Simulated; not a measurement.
# Mo2H3: what a guessed cell relaxes into, part 2 of 3

The task: take a trial cell of Mo2H3 to zero force and stress.

DFT PBE, scalar-relativistic, plane waves, PAW. The steps go on from the part before.

## (3) Coarse relaxation

File input.yaml:

```yaml
crystal:
  lattice:
    - [3.90287488, 0.0, 0.0]
    - [0.0, 3.90287488, 0.0]
    - [0.0, 0.0, 3.90287488]
  atoms:
    - { symbol: H, position: [0.5, 0.0, 0.0] }
    - { symbol: H, position: [0.0, 0.5, 0.0] }
    - { symbol: H, position: [0.0, 0.0, 0.5] }
    - { symbol: Mo, position: [0.5, 0.5, 0.5] }
    - { symbol: Mo, position: [0.0, 0.0, 0.0] }
basis:
  ecutwfc: 420
kpoints:
  mp_grid: { grid: [4, 4, 4] }
hamiltonian:
  xc: pbe
scf:
  occupations: { method: gaussian, width: 0.1 }
  lower_state_search: "off"
output:
  forces: true
  stress: true
  eigenvalues: true
relax:
  adjacent_minimum: "off"
  f_tol: 0.04
  max_steps: 70
  cell: { stress_tol: 0.4 }
```

Launch:

```sh
$ dft run input.yaml --threads 1 --pin off --max-ram 2560MiB --backend cpu --events-out ev --progress --plain --runs-dir out
```

What it wrote:

```text
Warning: RAYON_NUM_THREADS=1 ignored (pool sized by the plan → 1); use --threads N
Engine: dft, x86_64-unknown-linux-gnu
Pseudopotentials: kind: paw
Pseudopotential: H, paw, valence charge 1, recommended cutoff 420 eV (normal), H.paw
Pseudopotential: Mo, paw, valence charge 14, recommended cutoff 420 eV (normal), Mo.paw
Functional definition: PBE
  parameter kappa = 0.804
  parameter beta = 0.06672455060314922
  exchange = pbe_x(kappa = kappa, mu = beta*pi^2/3)
  correlation = pbe_c(beta = beta)
Crystal: 5 atoms, lattice volume = 59.450 Å³
Basis set: ecut = 420 eV, 1189 PW (Γ), exchange–correlation on 54×54×54 points (8 copies of the dense FFT grid, shifted against one another)
Bands: 21, of which v1, the nominal top of the filled ones, is band 16 counted from 1 (15 counted from 0)
Symmetry: 48 space group operations
Space group: Pm-3m (ITA 221), of the structure as read, at distance tolerance 3.9e-5 Å
k-points: 10 of 64
Non-local potential: H, projectors of the file, l = 0: 2, l = 1: 1
Non-local potential: Mo, projectors of the file, l = 0: 3, l = 1: 2, l = 2: 2, l = 3: 1
PAW form: soft (Blöchl's): semilocal exchange-correlation on the pseudo side does not see the compensation charge
PAW one-centre angular grid: H, 110 points (default); XC on 64 Gauss nodes
PAW one-centre angular grid: Mo, 590 points (default); XC on 64 Gauss nodes
Initial density: superposition of atomic densities (neutral atoms: chi_scale 0, normalization atom), corrected by the library's trained network
Initial wavefunctions: pseudopotential atomic-orbital guess
Functional: x = pbe(κ = 0.804, μ = 0.2195149727645171), c = pbe(β = 0.06672455060314922)
SCF iter   1: F=—  HF=-9954.754003 eV  |F-HF|=—  |Δ(HF+E_count)|=         —  Δρ=2.05e-2  dr2=6.38e-1  ethr=1.77e-3  ⟨swp⟩=5.0  Hψ=806  notcnv=0
preconditioner: auto → Kerker (q_TF=auto, 2.448 Å⁻¹)  [metal: Δε(μ)=0.037 eV  Ē_g=4.147 eV  σ=0.100 eV  W_gap=0.20  n_scr=18 (ndim 8)  ℏωp=18.7 eV  f_vac=0.000  D(μ)=7.98/eV (n_scr^D=122)]
SCF iter   2: F=—  HF=-9954.725972 eV  |F-HF|=—  |Δ(HF+E_count)|=   2.80e-2  Δρ=1.03e-2  dr2=1.55e-1  ethr=1.77e-3  ⟨swp⟩=1.0  Hψ=290  notcnv=0
SCF iter   3: F=—  HF=-9954.718332 eV  |F-HF|=—  |Δ(HF+E_count)|=   7.64e-3  Δρ=1.22e-3  dr2=6.50e-4  ethr=4.98e-4  ⟨swp⟩=1.0  Hψ=206  notcnv=0  defer=1
SCF iter   4: F=—  HF=-9954.718603 eV  |F-HF|=—  |Δ(HF+E_count)|=   2.70e-4  Δρ=5.81e-4  dr2=3.90e-4  ethr=2.10e-6  ⟨swp⟩=2.2  Hψ=258  notcnv=0  defer=1
SCF iter   5: F=—  HF=-9954.718609 eV  |F-HF|=—  |Δ(HF+E_count)|=   6.36e-6  Δρ=6.81e-5  dr2=4.35e-6  ethr=1.26e-6  ⟨swp⟩=1.0  Hψ=206  notcnv=0  defer=1
SCF iter   6: F=—  HF=-9954.718609 eV  |F-HF|=—  |Δ(HF+E_count)|=   1.50e-7  Δρ=4.00e-5  dr2=2.47e-6  ethr=1.40e-8  ⟨swp⟩=2.5  Hψ=311  notcnv=0  defer=1
SCF iter   7: F=-9954.718609 eV  HF=-9954.718609 eV  |F-HF|=3.02e-10  |Δ(HF+E_count)|=   7.39e-8  Δρ=3.02e-6  dr2=5.05e-9  ethr=3.23e-10  ⟨swp⟩=4.4  Hψ=722  notcnv=0
SCF 1 converged in 7 iterations: F = -9954.718609 eV  dr2 = 5.05e-9
relax step   1: F+E_penalty+E_count = -9954.71860894 eV  Δ(F+E_penalty+E_count) = +0.000e0 eV  max|allowed force component| = 9.987e-30 eV/Å  Δτ_max = 0.0000 Å  P = -30.792 GPa  Ω = 59.450 Å³  (7 SCF iters, dr2 threshold 1.00e-7 eV, accepted)
Crystal: 5 atoms, lattice volume = 51.173 Å³
Basis set: ecut = 420 eV, 1021 PW (Γ), exchange–correlation on 54×54×54 points (8 copies of the dense FFT grid, shifted against one another)
Initial density: handed on by an earlier stage of this run
Initial wavefunctions: those handed on with the density
iter 1 solved again at ethr=1.58e-3 eV; its pass at ethr=3.10e-3 eV (dr2=4.90e-1 eV) is discarded
SCF iter   1: F=—  HF=-9956.246117 eV  |F-HF|=—  |Δ(HF+E_count)|=         —  Δρ=2.10e-2  dr2=4.91e-1  ethr=1.58e-3  ⟨swp⟩=1.0  Hψ=1209  notcnv=0
preconditioner: auto → Resta (q_TF=auto, 2.510 Å⁻¹)  ε∞=16.6  [insulator: Δε(μ)=0.131 eV  Ē_g=5.097 eV  σ=0.100 eV  W_gap=0.52  n_scr=18 (ndim 8)  ℏωp=20.1 eV  f_vac=0.000  D(μ)=7.32/eV (n_scr^D=122)  ε∞_Penn≈16.6]
SCF iter   2: F=—  HF=-9956.204075 eV  |F-HF|=—  |Δ(HF+E_count)|=   4.20e-2  Δρ=1.06e-2  dr2=1.21e-1  ethr=1.58e-3  ⟨swp⟩=1.0  Hψ=210  notcnv=0
preconditioner: auto → Kerker (q_TF=auto, 2.510 Å⁻¹)  [metal: Δε(μ)=0.045 eV  Ē_g=4.999 eV  σ=0.100 eV  W_gap=0.24  n_scr=18 (ndim 8)  ℏωp=20.1 eV  f_vac=0.000  D(μ)=6.74/eV (n_scr^D=92)]
SCF iter   3: F=—  HF=-9956.189220 eV  |F-HF|=—  |Δ(HF+E_count)|=   1.49e-2  Δρ=1.86e-3  dr2=3.76e-3  ethr=3.92e-4  ⟨swp⟩=1.2  Hψ=213  notcnv=0
SCF iter   4: F=—  HF=-9956.188895 eV  |F-HF|=—  |Δ(HF+E_count)|=   3.25e-4  Δρ=3.47e-4  dr2=6.40e-5  ethr=1.21e-5  ⟨swp⟩=1.1  Hψ=260  notcnv=0
SCF iter   5: F=—  HF=-9956.188906 eV  |F-HF|=—  |Δ(HF+E_count)|=   1.05e-5  Δρ=1.41e-4  dr2=2.00e-5  ethr=2.06e-7  ⟨swp⟩=2.5  Hψ=299  notcnv=0
SCF iter   6: F=—  HF=-9956.188905 eV  |F-HF|=—  |Δ(HF+E_count)|=   4.00e-7  Δρ=4.05e-5  dr2=1.60e-6  ethr=6.44e-8  ⟨swp⟩=1.0  Hψ=208  notcnv=0
SCF iter   7: F=-9956.188905 eV  HF=-9956.188905 eV  |F-HF|=1.97e-8  |Δ(HF+E_count)|=   9.44e-8  Δρ=5.18e-6  dr2=2.37e-8  ethr=1.61e-9  ⟨swp⟩=4.7  Hψ=669  notcnv=0
SCF 2 converged in 7 iterations: F = -9956.188905 eV  dr2 = 2.37e-8
relax step   2: F+E_penalty+E_count = -9956.18890536 eV  Δ(F+E_penalty+E_count) = -1.470e0 eV  max|allowed force component| = 9.986e-30 eV/Å  Δτ_max = 0.0000 Å  P = -24.526 GPa  Ω = 51.173 Å³  energy of the carried Pulay correction = +6.280e-3 eV  (7 SCF iters, dr2 threshold 5.00e-7 eV, accepted)
Crystal: 5 atoms, lattice volume = 43.701 Å³
Basis set: ecut = 420 eV, 847 PW (Γ), exchange–correlation on 54×54×54 points (8 copies of the dense FFT grid, shifted against one another)
iter 1 solved again at ethr=1.35e-3 eV; its pass at ethr=3.10e-3 eV (dr2=4.20e-1 eV) is discarded
SCF iter   1: F=—  HF=-9957.064704 eV  |F-HF|=—  |Δ(HF+E_count)|=         —  Δρ=2.25e-2  dr2=4.20e-1  ethr=1.35e-3  ⟨swp⟩=1.0  Hψ=1262  notcnv=0
preconditioner: auto → Kerker (q_TF=auto, 2.577 Å⁻¹)  [metal: Δε(μ)=0.023 eV  Ē_g=6.001 eV  σ=0.100 eV  W_gap=0.13  n_scr=18 (ndim 8)  ℏωp=21.8 eV  f_vac=0.000  D(μ)=6.16/eV (n_scr^D=92)]
SCF iter   2: F=—  HF=-9957.026149 eV  |F-HF|=—  |Δ(HF+E_count)|=   3.86e-2  Δρ=1.23e-2  dr2=1.26e-1  ethr=1.35e-3  ⟨swp⟩=1.0  Hψ=210  notcnv=0
SCF iter   3: F=—  HF=-9957.007513 eV  |F-HF|=—  |Δ(HF+E_count)|=   1.86e-2  Δρ=2.22e-3  dr2=4.24e-3  ethr=4.08e-4  ⟨swp⟩=1.1  Hψ=213  notcnv=0
SCF iter   4: F=—  HF=-9957.006806 eV  |F-HF|=—  |Δ(HF+E_count)|=   7.07e-4  Δρ=4.82e-4  dr2=1.05e-4  ethr=1.37e-5  ⟨swp⟩=1.0  Hψ=266  notcnv=0
SCF iter   5: F=—  HF=-9957.006836 eV  |F-HF|=—  |Δ(HF+E_count)|=   2.98e-5  Δρ=1.61e-4  dr2=1.67e-5  ethr=3.37e-7  ⟨swp⟩=2.1  Hψ=281  notcnv=0
SCF iter   6: F=—  HF=-9957.006835 eV  |F-HF|=—  |Δ(HF+E_count)|=   1.15e-6  Δρ=5.08e-5  dr2=1.41e-6  ethr=5.39e-8  ⟨swp⟩=1.1  Hψ=210  notcnv=0
SCF iter   7: F=-9957.006834 eV  HF=-9957.006834 eV  |F-HF|=1.57e-8  |Δ(HF+E_count)|=   2.75e-7  Δρ=5.10e-6  dr2=1.91e-8  ethr=1.61e-9  ⟨swp⟩=5.8  Hψ=818  notcnv=0
SCF 3 converged in 7 iterations: F = -9957.006834 eV  dr2 = 1.91e-8
relax step   3: F+E_penalty+E_count = -9957.00683422 eV  Δ(F+E_penalty+E_count) = -8.179e-1 eV  max|allowed force component| = 1.372e-29 eV/Å  Δτ_max = 0.0000 Å  P = -7.584 GPa  Ω = 43.701 Å³  energy of the carried Pulay correction = +1.282e-2 eV  (7 SCF iters, dr2 threshold 5.00e-7 eV, accepted)
Crystal: 5 atoms, lattice volume = 41.560 Å³
Basis set: ecut = 420 eV, 799 PW (Γ), exchange–correlation on 54×54×54 points (8 copies of the dense FFT grid, shifted against one another)
iter 1 solved again at ethr=1.32e-4 eV; its pass at ethr=3.10e-3 eV (dr2=4.08e-2 eV) is discarded
SCF iter   1: F=—  HF=-9957.061230 eV  |F-HF|=—  |Δ(HF+E_count)|=         —  Δρ=7.48e-3  dr2=4.10e-2  ethr=1.32e-4  ⟨swp⟩=1.0  Hψ=1097  notcnv=0
preconditioner: auto → Kerker (q_TF=auto, 2.598 Å⁻¹)  [metal: Δε(μ)=0.130 eV  Ē_g=6.258 eV  σ=0.100 eV  W_gap=0.48  n_scr=18 (ndim 8)  ℏωp=22.3 eV  f_vac=0.000  D(μ)=5.68/eV (n_scr^D=80)]
SCF iter   2: F=—  HF=-9957.057109 eV  |F-HF|=—  |Δ(HF+E_count)|=   4.12e-3  Δρ=4.19e-3  dr2=1.31e-2  ethr=1.32e-4  ⟨swp⟩=1.0  Hψ=210  notcnv=0
SCF iter   3: F=—  HF=-9957.055005 eV  |F-HF|=—  |Δ(HF+E_count)|=   2.10e-3  Δρ=5.02e-4  dr2=9.85e-5  ethr=4.22e-5  ⟨swp⟩=1.6  Hψ=226  notcnv=0
SCF iter   4: F=—  HF=-9957.055028 eV  |F-HF|=—  |Δ(HF+E_count)|=   2.33e-5  Δρ=7.80e-5  dr2=9.40e-7  ethr=3.18e-7  ⟨swp⟩=2.3  Hψ=290  notcnv=0
iter 5 did not close the SCF: its close was put off for the readings that it lacked (scf_convergence_deferred on its scf_iter line)
SCF iter   5: F=-9957.055029 eV  HF=-9957.055029 eV  |F-HF|=7.33e-8  |Δ(HF+E_count)|=   6.55e-7  Δρ=1.46e-5  dr2=1.10e-7  ethr=3.03e-9  ⟨swp⟩=2.2  Hψ=338  notcnv=0
SCF iter   6: F=-9957.055029 eV  HF=-9957.055029 eV  |F-HF|=9.59e-10  |Δ(HF+E_count)|=   2.76e-9  Δρ=2.89e-6  dr2=2.83e-9  ethr=3.55e-10  ⟨swp⟩=2.0  Hψ=630  notcnv=0
SCF 4 converged in 6 iterations: F = -9957.055029 eV  dr2 = 2.83e-9
relax step   4: F+E_penalty+E_count = -9957.05502863 eV  Δ(F+E_penalty+E_count) = -4.819e-2 eV  max|allowed force component| = 5.109e-30 eV/Å  Δτ_max = 0.0000 Å  P = +1.068 GPa  Ω = 41.560 Å³  energy of the carried Pulay correction = +1.487e-2 eV  (6 SCF iters, dr2 threshold 5.00e-7 eV, accepted)
Crystal: 5 atoms, lattice volume = 41.794 Å³
iter 1 solved again at ethr=1.72e-6 eV; its pass at ethr=3.10e-3 eV (dr2=5.34e-4 eV) is discarded
SCF iter   1: F=—  HF=-9957.055627 eV  |F-HF|=—  |Δ(HF+E_count)|=         —  Δρ=8.50e-4  dr2=5.29e-4  ethr=1.72e-6  ⟨swp⟩=2.1  Hψ=995  notcnv=0
preconditioner: auto → Kerker (q_TF=auto, 2.596 Å⁻¹)  [metal: Δε(μ)=0.019 eV  Ē_g=6.145 eV  σ=0.100 eV  W_gap=0.11  n_scr=18 (ndim 8)  ℏωp=22.2 eV  f_vac=0.000  D(μ)=5.68/eV (n_scr^D=80)]
SCF iter   2: F=—  HF=-9957.055574 eV  |F-HF|=—  |Δ(HF+E_count)|=   5.38e-5  Δρ=4.71e-4  dr2=1.63e-4  ethr=1.71e-6  ⟨swp⟩=1.0  Hψ=210  notcnv=0
SCF iter   3: F=—  HF=-9957.055580 eV  |F-HF|=—  |Δ(HF+E_count)|=   5.91e-6  Δρ=5.67e-5  dr2=1.13e-6  ethr=5.25e-7  ⟨swp⟩=1.4  Hψ=215  notcnv=0
iter 4 did not close the SCF: its close was put off for the readings that it lacked (scf_convergence_deferred on its scf_iter line)
SCF iter   4: F=-9957.055579 eV  HF=-9957.055579 eV  |F-HF|=4.93e-9  |Δ(HF+E_count)|=   4.60e-7  Δρ=9.76e-6  dr2=2.97e-8  ethr=3.65e-9  ⟨swp⟩=2.0  Hψ=280  notcnv=0
iter 5 did not close the SCF: its close was put off for the readings that it lacked (scf_convergence_deferred on its scf_iter line)
SCF iter   5: F=-9957.055579 eV  HF=-9957.055579 eV  |F-HF|=5.62e-10  |Δ(HF+E_count)|=   2.14e-9  Δρ=2.07e-6  dr2=1.22e-9  ethr=9.59e-11  ⟨swp⟩=2.0  Hψ=285  notcnv=0
SCF iter   6: F=-9957.055579 eV  HF=-9957.055579 eV  |F-HF|=3.64e-12  |Δ(HF+E_count)|=  1.04e-10  Δρ=4.37e-7  dr2=4.44e-11  ethr=3.94e-12  ⟨swp⟩=1.0  Hψ=562  notcnv=0
SCF 5 converged in 6 iterations: F = -9957.055579 eV  dr2 = 4.44e-11
relax step   5: F+E_penalty+E_count = -9957.05557915 eV  Δ(F+E_penalty+E_count) = -5.505e-4 eV  max|allowed force component| = 1.201e-28 eV/Å  Δτ_max = 0.0000 Å  P = +0.002 GPa  Ω = 41.794 Å³  energy of the carried Pulay correction = +1.464e-2 eV  (6 SCF iters, dr2 threshold 5.00e-7 eV, accepted)
Basis set: ecut = 420 eV, 799 PW (Γ), exchange–correlation on 48×48×48 points (8 copies of the dense FFT grid, shifted against one another)
Initial wavefunctions: pseudopotential atomic-orbital guess (no wavefunctions were taken with the density)
iter 1 solved again at ethr=8.32e-8 eV; its pass at ethr=3.10e-3 eV (dr2=2.58e-5 eV) is discarded
SCF iter   1: F=—  HF=-9957.047482 eV  |F-HF|=—  |Δ(HF+E_count)|=         —  Δρ=7.35e-4  dr2=2.38e-5  ethr=8.32e-8  ⟨swp⟩=2.6  Hψ=1406  notcnv=0
preconditioner: auto → Kerker (q_TF=auto, 2.596 Å⁻¹)  [metal: Δε(μ)=0.019 eV  Ē_g=6.148 eV  σ=0.100 eV  W_gap=0.11  n_scr=18 (ndim 8)  ℏωp=22.2 eV  f_vac=0.000  D(μ)=5.67/eV (n_scr^D=80)]
SCF iter   2: F=—  HF=-9957.047704 eV  |F-HF|=—  |Δ(HF+E_count)|=   2.22e-4  Δρ=3.92e-4  dr2=6.56e-6  ethr=7.69e-8  ⟨swp⟩=2.0  Hψ=239  notcnv=0
SCF iter   3: F=—  HF=-9957.047728 eV  |F-HF|=—  |Δ(HF+E_count)|=   2.39e-5  Δρ=1.25e-5  dr2=1.61e-8  ethr=2.12e-8  ⟨swp⟩=2.6  Hψ=357  notcnv=0
SCF iter   4: F=—  HF=-9957.047730 eV  |F-HF|=—  |Δ(HF+E_count)|=   2.45e-6  Δρ=2.93e-6  dr2=1.85e-9  ethr=5.21e-11  ⟨swp⟩=2.1  Hψ=279  notcnv=0
iter 5 did not close the SCF: its close was put off for the readings that it lacked (scf_convergence_deferred on its scf_iter line)
SCF iter   5: F=-9957.047730 eV  HF=-9957.047730 eV  |F-HF|=1.27e-11  |Δ(HF+E_count)|=  2.87e-10  Δρ=4.14e-7  dr2=5.32e-11  ethr=5.96e-12  ⟨swp⟩=2.4  Hψ=348  notcnv=0
SCF iter   6: F=-9957.047730 eV  HF=-9957.047730 eV  |F-HF|=0.00e0  |Δ(HF+E_count)|=  5.46e-12  Δρ=5.33e-8  dr2=5.44e-13  ethr=1.00e-12  ⟨swp⟩=2.0  Hψ=506  notcnv=0
SCF 6 converged in 6 iterations: F = -9957.047730 eV  dr2 = 5.44e-13
relax step   6: F+E_penalty+E_count = -9957.04773033 eV  Δ(F+E_penalty+E_count) = +7.849e-3 eV  max|allowed force component| = 8.631e-29 eV/Å  Δτ_max = 0.0000 Å  P = -0.116 GPa  Ω = 41.794 Å³  stress off target by 1.16e-1 GPa  SCF on the basis re-selected at this cell (its energy is not comparable with the rows above)  (6 SCF iters)
basis re-selected at this cell: Δ(F+E_penalty+E_count) = +7.849e-3 eV, ΔP = -0.118 GPa vs the last step (what re-selecting the basis moved, of the pressure what is left beyond the Pulay correction that the steps carried, after the strain that the cell walked since its last selection, with what the two solves' SCF thresholds leave and, on support functions, any second-order correction that the steps lacked; it is no measure of the basis error at this ecutwfc). The dense FFT grid was sized anew with the basis: this SCF ran on 24×24×24 points, the steps before it on 27×27×27, so part of this shift can come from that change (see relax.cell in the input reference). This SCF's stress stands 1.16e-1 GPa from its target on what of the cell is left free (relax.cell.stress_tol is 4.00e-1 GPa) and its largest allowed force component is 8.63e-29 eV/Å (relax.f_tol is 4.00e-2 eV/Å): within both
SCF converged after 6 iterations
Free energy (F): -9957.047730 eV
Harris-Foulkes:  -9957.047730 eV  (|F-HF|=0.00e0)
Internal energy: -9957.019375 eV  (E = F + TS)
E sigma→0 (E₀):  -9957.033553 eV
Entropy (-TS):   -0.028355 eV (-5.671 meV/atom)
Fermi energy:    16.671906 eV
--- Per-component energies (eV) ---
  E_band       = -212.518547
  E_kinetic    = 926.290497
  E_local      = -1900.703298  (includes V_loc(G=0)·N_el)
  E_nonlocal   = 292.537647
  E_hartree    = 626.547944
  E_xc         = -393.922830
  E_vxc        = -492.988352  (∫ρ·V_xc dr)
  E_paw        = -6404.936574  (= ΣΔE_a)
  E_vpaw       = -290.747580  (= ΣTr[D̂ρ^β])
  E_aug_tail   = -0.003348  (compensation charges beyond the density's cutoff)
  E_ewald      = -3102.829413
  E_smearing   = -0.028355  (= −TS)
  E_closure    = -0.000000  (closes the sum)
  Σ components = -9957.047730   (vs F -9957.047730, Δ=0.00e0)
--- Forces (eV/Å), atoms counted from 1 ---
  atom   1  H      0.00000000     0.00000000    -0.00000000
  atom   2  H     -0.00000000     0.00000000     0.00000000
  atom   3  H     -0.00000000    -0.00000000    -0.00000000
  atom   4  Mo    -0.00000000     0.00000000     0.00000000
  atom   5  Mo    -0.00000000     0.00000000    -0.00000000
  max |Σ_I F_I| component: 1.15e-28 eV/Å
--- Stress (GPa, compression-positive) ---
       -0.116414      -0.000000      -0.000000
       -0.000000      -0.116414       0.000000
       -0.000000       0.000000      -0.116414
  P = ⅓ Tr σ = -0.1164 GPa (-1.164 kbar)
--- Band table (eV; the first three rows and the last of 10) ---
  k-point 0: bands = ["-44.6692", "-44.4445", "-18.8475", "-18.8475", "-18.8475", "-18.4261", "-18.4261", "-18.4261", "6.1583", "8.5024", "8.5024", "15.1942", "15.1942", "15.1942", "16.2108", "16.2108", "18.9097", "18.9097", "18.9097", "22.0123", "22.0123"]
  k-point 1: bands = ["-44.6536", "-44.4534", "-18.8526", "-18.7848", "-18.7848", "-18.5593", "-18.4834", "-18.4834", "6.9924", "8.8266", "9.1995", "15.1094", "15.1094", "15.2731", "15.6340", "16.8136", "17.0461", "17.0461", "18.2254", "19.2512", "23.7305"]
  k-point 2: bands = ["-44.6362", "-44.4640", "-18.7816", "-18.7664", "-18.6624", "-18.6624", "-18.6003", "-18.6003", "8.0229", "9.2281", "9.9608", "14.3402", "15.4237", "15.4237", "15.5746", "15.5746", "16.7628", "16.8656", "17.4839", "18.1282", "20.6233"]
  k-point 9: bands = ["-44.6253", "-44.4463", "-18.7619", "-18.7619", "-18.7619", "-18.7460", "-18.7460", "-18.7460", "11.0418", "11.0418", "11.0418", "13.5559", "13.5559", "13.5559", "16.9844", "16.9844", "17.8967", "17.8967", "19.3695", "19.3695", "19.3695"]
--- Relaxed structure (5 steps of the walk, 5 accepted, 1 SCFs on fresh bases) ---
  F+E_penalty+E_count = -9957.04773033 eV   max|allowed force component| = 8.631e-29 eV/Å   (the final SCF, on the basis selected at the relaxed cell)
  cell:  # Å, volume = 41.7944 Å³
    - [3.4703444450851766, 3.5709951052179995e-34, -1.1234591342258874e-33]
    - [3.5709951052179995e-34, 3.4703444450851766, 2.5679065925163143e-34]
    - [-6.098778157226247e-34, 2.5679065925163143e-34, 3.4703444450851766]
  atoms:
    - { symbol: H, position: [0.5000000000000001, -2.5058740797971427e-37, -8.09590087348747e-37] }
    - { symbol: H, position: [4.690482252101751e-36, 0.5000000000000001, -3.8551908920428093e-38] }
    - { symbol: H, position: [3.4054186213884883e-36, -7.646128602655507e-37, 0.5000000000000001] }
    - { symbol: Mo, position: [0.5000000000000001, 0.5000000000000001, 0.5000000000000001] }
    - { symbol: Mo, position: [-8.674179507321823e-36, 3.276912258407862e-37, 4.754735433625966e-37] }
```

Run time: 7.4 s. Hardware: 1 thread of Intel Xeon Platinum 8259CL at 2.50GHz (Skylake/Cascade Lake), shared host; peak memory 0.37 GiB.

Step by step:

```
step  E - E(step 1) (eV/cell)  largest force component (eV/Å)  pressure (GPa)  volume (Å³)
   1                   0.0000                          0.0000          -30.79        59.45
   2                  -1.4703                          0.0000          -24.53        51.17
   3                  -2.2882                          0.0000           -7.58        43.70
   4                  -2.3364                          0.0000            1.07        41.56
   5                  -2.3370                          0.0000            0.00        41.79
   6                  -2.3291                          0.0000           -0.12        41.79
```

Step 1 is the start. Step 6 repeats the geometry before it on a plane-wave basis chosen anew for that cell, so its energy need not be comparable with the rows above.

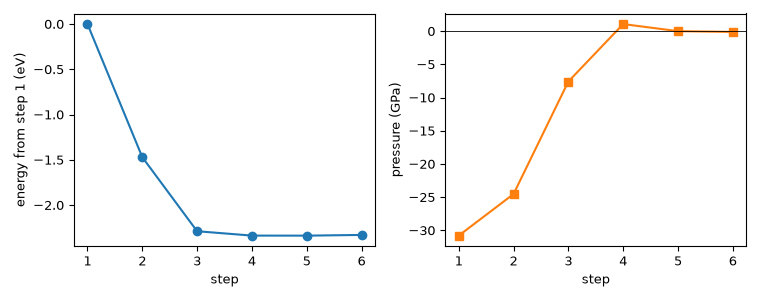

Energy and pressure along the relaxation.

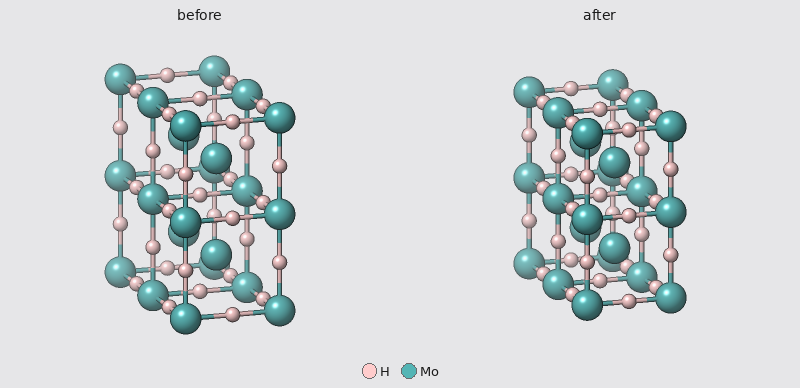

The structure before (left) and after (right) the relaxation, drawn at the same scale.

|  | before | after | change |
| --- | --- | --- | --- |
| a (Å) | 3.903 | 3.470 | -11.1 % |
| b (Å) | 3.903 | 3.470 | -11.1 % |
| c (Å) | 3.903 | 3.470 | -11.1 % |
| volume (Å³/atom) | 11.89 | 8.36 | -29.7 % |
| shortest distance (Å) | 1.951 | 1.735 | -11.1 % |
| space group (0.01 Å) | Pm-3m | Pm-3m | same |

Forces and stress were held to the start's 48 operations: a distortion of lower symmetry was not tested.

## (4) Another rough relaxation

The end of the coarse run is made exact in the group found at a tolerance of 0.06 Å and reduced to its primitive cell.

input.yaml: that of step 3 with these lines changed.

```diff
@@ -2,5 +2,5 @@
   lattice:
-    - [3.90287488, 0.0, 0.0]
-    - [0.0, 3.90287488, 0.0]
-    - [0.0, 0.0, 3.90287488]
+    - [3.4703444451, 0.0, 0.0]
+    - [0.0, 3.4703444451, 0.0]
+    - [0.0, 0.0, 3.4703444451]
   atoms:
@@ -14,3 +14,3 @@
 kpoints:
-  mp_grid: { grid: [4, 4, 4] }
+  mp_grid: { grid: [6, 6, 6] }
 hamiltonian:
```

Launch:

```sh
$ dft run input.yaml --threads 1 --pin off --max-ram 2560MiB --backend cpu --events-out ev --progress --plain --runs-dir out
```

What it wrote, cut to the lines that bear on the results:

```text
[...]
relax step   4: F+E_penalty+E_count = -9957.11829032 eV  Δ(F+E_penalty+E_count) = +2.321e-4 eV  max|allowed force component| = 1.116e-29 eV/Å  Δτ_max = 0.0000 Å  P = -0.004 GPa  Ω = 41.655 Å³  stress off target by 4.42e-3 GPa  SCF on the basis re-selected at this cell (its energy is not [...]
SCF converged after 7 iterations
Free energy (F): -9957.118290 eV
[...]
E sigma→0 (E₀):  -9957.108267 eV
[...]
    - [-2.5679065925163143e-34, 3.4664818467706073, 0.0]
    - [1.2839532962581572e-34, 0.0, 3.4664818467706073]
  atoms:
    - { symbol: H, position: [0.5, -2.2460845517730775e-46, 0.0] }
    - { symbol: H, position: [-2.5909781099633745e-46, 0.5, -2.3921463421602877e-85] }
    - { symbol: H, position: [-2.5910048376104754e-46, 4.458540294302305e-47, 0.5] }
    - { symbol: Mo, position: [0.5, 0.5, 0.5] }
    - { symbol: Mo, position: [-4.273468810387869e-46, 4.668848798750527e-47, 0.0] }
```

Wall time 5.5 s (1 thread of Intel Xeon Platinum 8259CL at 2.50GHz (Skylake/Cascade Lake), shared host); peak memory 0.36 GiB.

(Continued in part 3 of 3.)
